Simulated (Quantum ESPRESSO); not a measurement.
# Counting the atoms in a cell of ScAs

ScAs in the cubic space group Fm3̄m; a = 5.413 Å. Cell and atoms were relaxed with PBEsol in Quantum ESPRESSO.

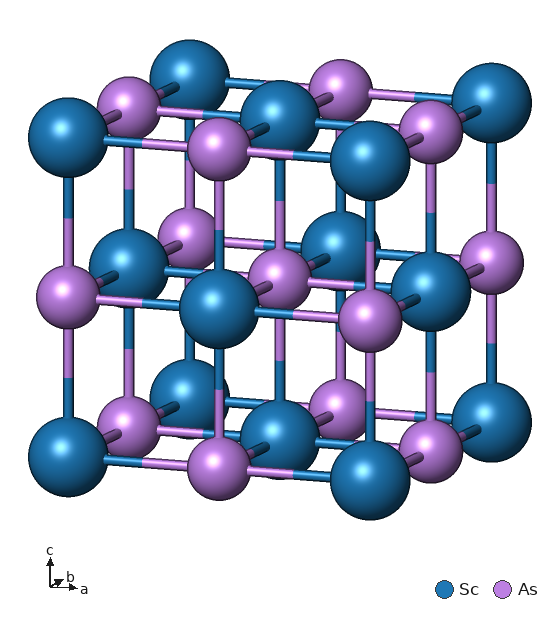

The picture shows more atoms than one cell owns: a corner is shared by eight cells, an edge by four and a face by two. That gives:

| element | place | drawn | share of each | atoms |
| --- | --- | --- | --- | --- |
| Sc | at a corner | 8 | 1/8 | 1 |
| Sc | on a face | 6 | 1/2 | 3 |
| As | on an edge | 12 | 1/4 | 3 |
| As | inside | 1 | 1 | 1 |

So the cell holds 4 Sc and 4 As, which is four formula units of ScAs.

Its volume is 158.63 Å³ and the atoms in it weigh 479.51 u, so the density is 479.51 × 1.6605 / 158.63 = 5.02 g/cm³.

Run time: 11 s on 8 MPI ranks of Arm Neoverse V2, shared host (Quantum ESPRESSO's pw.x, cell relaxation, PBEsol, ScAs, 2 atoms, k-mesh 10×10×10, cutoff 612.3 eV).

[This study's Quantum ESPRESSO runs used version 7.5.]
